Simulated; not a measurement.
# ZrO₂: Seebeck coefficient of electrons by PBEsol and r²SCAN

ZrO₂ (space group Fm3̄m, No. 225), a = 5.064 Å. The same cell, computed in the unnamed code with PBEsol and r²SCAN; rigid bands, constant relaxation time.

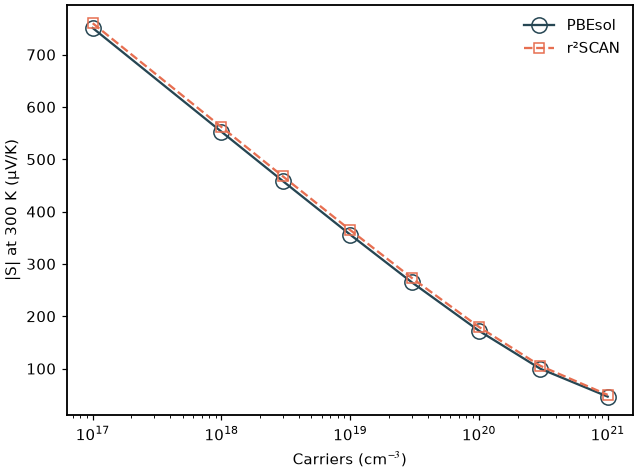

| functional | gap (eV) | |S| at 10²⁰ cm⁻³ (µV/K) |
| --- | --- | --- |
| PBEsol | 3.33 | 172 |
| r²SCAN | 3.93 | 180 |

The gap ranges from 3.33 to 3.93 eV, but |S| of electrons at 10²⁰ cm⁻³ differs by only 7 µV/K: with one kind of carrier S depends on the shape of its own band edge, not on the gap. The runs have no spin–orbit coupling. Pure ZrO₂ takes this form only at high temperature.

Wall times in the study that this comes from, which may hold more runs than are used here (unnamed code, ZrO2, 3 atoms, k-mesh 6×6×6, cutoff 600 eV), all on 8 threads of Arm Neoverse V1, shared host:

| run | level | dense mesh | runs | wall time |
| --- | --- | --- | --- | --- |
| SCF | PBEsol | – | 1 | 0.9 s |
| cell relaxation | PBEsol | – | 2 | 0.71 to 1.1 s each |
| SCF, dense-mesh levels and bands, from a saved state | PBEsol | 18×18×18 | 1 | 1.4 s |
| SCF and states at listed k-points, from a saved state | PBEsol | – | 3 | 0.58 to 1.6 s each |
| SCF | r2SCAN | – | 1 | 0.74 s |
| SCF, dense-mesh levels and bands, from a saved state | r2SCAN | 18×18×18 | 1 | 1.9 s |
| SCF and states at listed k-points, from a saved state | r2SCAN | – | 3 | 0.78 to 2.2 s each |

Each time is that of one step. Some steps read the files of earlier runs, which need not all be listed here.
